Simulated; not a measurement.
# Cd_S (−2) in a 72-atom cell of CdS (P6_3mc), part 2 of 2

Wanted: the geometry of Cd_S at charge −2 in CdS (P6_3mc), and the states that it brings. We take a cell of 72 host atoms with 1 S taken out and 1 Cd put in.

Plane-wave PAW DFT, r2SCAN; relaxation and single points of a defect supercell at fixed charge in a uniform background.

So far: Set-up; Relaxing the atoms, r2SCAN.

## Step 3: Levels and charges at this geometry

Level of this step: plane-wave PAW DFT, r2SCAN; single point of a charged defect supercell on the structure relaxed with r2SCAN; PAW set soft_1.

Defect states can disperse in a cell of this size, so the energy is taken again at a 2×2×2 shifted mesh, on the relaxed structure. This run also reports how far each state near the gap is spread.

The sampling is now a 2×2×2 shifted mesh.

qm2.point/input.yaml reads:

```yaml
crystal:
  checkpoint: "../qm2.relax.run"
  host: checkpoint
total_charge: -2
basis:
  ecutwfc: 500
  xc_grid: 2
hamiltonian:
  xc: r2scan
  pseudopotentials: { kind: paw, paw: { folder: soft_1 } }
kpoints:
  mp_grid: { grid: [2, 2, 2], shift: [0.5, 0.5, 0.5] }
scf:
  occupations: { method: fermi_dirac, width: 0.01 }
  max_iter: 80
output:
  forces: true
  eigenvalues: true
  charged_corrections:
    epsilon: [6.29, 6.29, 6.38]
    static_epsilon: [9.82, 9.82, 10.49]
    defect_position: [0.555556, 0.444444, 0.438447]
  eigenstates: { localisation: true }
  populations: true
  band_densities: [{ bands: [v1, v1] }, { bands: [c1, c1] }]
  write_density: true
  write_potential: true
  volumetric_format: npy
  elf: true
checkpoint:
  read: "../qm2.relax.run"
  write: "../qm2.point.run"
  compress: false
  write_wavefunctions: false
  write_every: 100000
```

The run is started by

```
$ dft run input.yaml --threads 32 --pin off --max-ram 56524MiB --backend cuda --events-out ev --progress --plain --runs-dir out --max-vram 78GiB
```

The log of the run:

```text
crystal.checkpoint: the structure is that of <dir>, a `relax` run, at its step 14: its result, under r2scan at a charge of -2 e; 72 atoms read, 0 with a starting moment; crystal.structure_sha256 for t [...]
[...]
Crystal: 72 atoms, lattice volume = 1829.073 Å³
Basis set: ecut = 500 eV, 46549 PW (Γ), exchange–correlation on 192×192×200 points (8 copies of the dense FFT grid, shifted against one another)
Bands: 572, of which v1, the nominal top of the filled ones, is band 476 counted from 1 (475 counted from 0)
[...]
SCF iter   2: F=—  HF=-337665.262052 eV  |F-HF|=—  |Δ(HF+E_count)|=   5.79e-3  Δρ=4.80e-4  dr2=3.99e-3  dr2_τ=8.53e-5  ethr=1.62e-6  ⟨swp⟩=2.0  Hψ=3652  notcnv=0  defer=3
[...]
SCF iter   6: F=—  HF=-337665.278940 eV  |F-HF|=—  |Δ(HF+E_count)|=   3.00e-7  Δρ=3.17e-6  dr2=2.11e-7  dr2_τ=1.22e-8  ethr=2.80e-10  ⟨swp⟩=2.0  Hψ=3898  notcnv=0  defer=3
SCF iter   7: F=-337665.278939 eV  HF=-337665.278939 eV  |F-HF|=2.91e-9  |Δ(HF+E_count)|=   4.33e-8  Δρ=1.05e-6  dr2=2.38e-8  dr2_τ=1.32e-9  ethr=1.05e-11  ⟨swp⟩=17.8  Hψ=29385  notcnv=0
SCF 1 converged in 7 iterations: F = -337665.278939 eV  dr2 = 2.38e-8
[...]
SCF converged after 7 iterations
[...]
--- Löwdin populations: 72 sites ---
[...]
spilling = 0.007813 (of n_electrons = 952.000000)
--- Band densities, each state counted as filled ---
[...]
```

Run time: 8.5 s. Hardware: 1 × NVIDIA GB200 with 32 threads of Arm Neoverse V2, shared host; peak memory 4.1 GiB.

The column dr2 measures how far the density is from self-consistency, as an energy; F and HF (Harris–Foulkes) agree once it is small.

Under r2SCAN at a 2×2×2 shifted mesh the largest force component on this structure is 0.06 eV/Å.

States next to the filling edge at the first k-point, on the run's own zero (eigenstates.tsv). The participation number counts the atoms that a state is spread over, of 72; bands count from 0.

```
spin  band  energy (eV)  occupation  participation  largest share on  share
both   470        6.019        2.00           43.3               S16   0.05
both   471        6.106        2.00           26.4               S27   0.11
both   472        6.132        2.00           45.7               S59   0.05
both   473        6.177        2.00           38.4                S3   0.06
both   474        7.912        2.00           10.1              Cd35   0.23
both   475        8.088        2.00           10.5              Cd62   0.18
both   476        9.131        0.00           32.8              Cd35   0.10
both   477        9.279        0.00           53.2              Cd35   0.06
both   478        9.799        0.00           58.0              Cd21   0.04
both   479        9.847        0.00           58.0              Cd35   0.04
both   480        9.983        0.00           63.7              Cd53   0.03
```

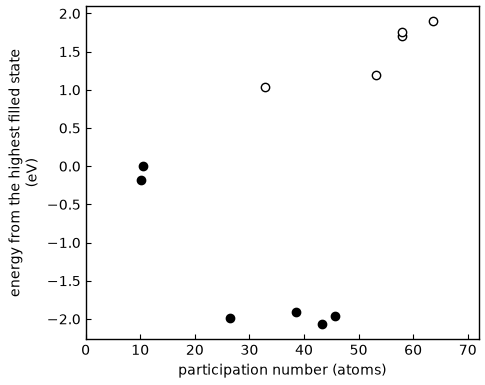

States next to the filling edge at the first k-point: energy against spread. Filled marks are occupied, open marks empty.

Under r2SCAN at the first k-point of a 2×2×2 shifted mesh, the highest filled state is spread over 10 of 72 atoms, and the lowest empty one, 1.04 eV above it, is spread over 33 of 72 atoms.

From the caveats of place-levels on the r2SCAN run of this state at a 2×2×2 shifted mesh, each cut to its opening words:

- charge −2: it parts from the run at its places by a charge that spreads by about 2 Å along one vector (1.9 Å or more is wide), by its potential at epsilon [6.29, 6.29, [...]
- charge −2: a band-filling correction moves a carrier to the host's band edge, which changes its energy by -1.025 eV
- charge −2: its displacements don't fall off away from the defect: farther atoms stand 0.07 Å off the host's places

## Step 4: Outcome

```yaml
charge: −2
total_moment: none, the run has no spin polarisation
energy_gained_in_the_first_finished_relaxation_of_this_state_as_set_up: 1.78 eV, from the randomly displaced start
largest_displacement_from_the_ideal_sites: 1.12 Å
neighbours_of_cd35: Cd 2.64, Cd 2.72, Cd 2.73, Cd 3.00, S 3.25, S 3.27 Å
move_of_cd35_off_its_site: 1.12 Å
highest_filled_state_at_the_first_k_point: spread over 10 of 72 atoms
lowest_empty_state_at_the_first_k_point: 1.04 eV above it, spread over 33 of 72 atoms
```

At charge −2 the cell relaxes by 1.78 eV from its start (a figure that depends in part on that start) in its first finished relaxation; after the last one (r2SCAN) atoms stand up to 1.12 Å from the ideal sites; at the first k-point the highest filled state is spread over 10 of 72 atoms and the lowest empty one lies 1.04 eV above it. place-levels (r2SCAN) holds charge −2 at 0 μB, and puts (−1/−2) at 2.01 eV (with band filling) above the valence top, with a gap of 1.63 eV. The energy fell by 1.783 eV from the randomly displaced start; against the sites as typed, Cd35 ends farthest off, by 1.12 Å, once the mean shift is taken out. Cd35 ends 1.12 Å from where it was put, so the defect's name tells the start alone. Against a neutral run at the same places, place-levels reads the difference in charge as wide (2.02 Å where it is widest against the cell, wide from 1.87 Å); the carrier so read can be that of either run. Under r2SCAN at a 2×2×2 shifted mesh, the place-levels run that reads this state adds a band-filling term of -1.03 eV, which it does where it finds carriers beyond a band edge of the host. Keep in mind: r2SCAN makes the gap too small and tends to spread out bound carriers; spin–orbit coupling, which can matter with heavy atoms, is left out.

[Logs are printed without paths, hosts, clocks, repeated set-up lines and the standing remarks that a program may print on its own settings, such as how far it seeks lower states.]

[Hosts, paths, dates, database ids (printed as entryN), source tags and the programs' standing remarks are cut or masked in the printed files.]

[A defect's name tells the site on which it was built; relaxed atoms can leave that site.]

[For some hosts the program warned that the k-mesh of the response run may be too coarse for force constants and the static dielectric constant; such warnings are not shown here.]
